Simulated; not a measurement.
# Density of states of Tl₄O₃ monolayer

Tl₄O₃ monolayer, a = 7.747 Å and b = 3.503 Å in the plane. Computed with PBEsol (a plane-wave cutoff of 420 eV and 4 × 8 × 1 k-points). The curves are smoothed (Gaussian, σ = 0.27 eV). Zero is the top of the valence band.

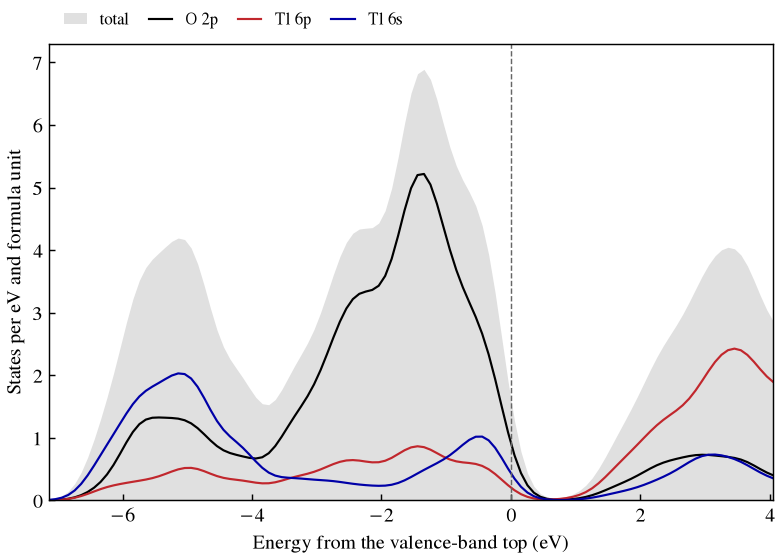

## Questions

1. Where in the plot is the highest peak of filled states, and what makes it?
2. What are the lowest empty states made of?
3. Which shell makes up most of the top of the valence band?

## Answers

1. Near −1.3 eV; mainly O 2p (76 %) with Tl 6p (12 %).
2. A mix of Tl 6p (53 %), O 2p (24 %) and Tl 6s (13 %), counted over 1.5 eV from the edge.
3. Mostly O 2p (62 %) with Tl 6s (22 %) and Tl 6p (12 %), counted over the uppermost 1 eV.

PBEsol as a rule gives too small a gap. Spin–orbit coupling is left out. It splits the 6p states of Tl by over 1 eV, which narrows such gaps, often by several tenths of an eV.

The run (SCF, states at listed k-points and DOS, PBEsol, Tl4O3, 14 atoms, k-mesh 4×8×1, cutoff 420 eV) took 49 s on 4 threads of Arm Neoverse V2, shared host.
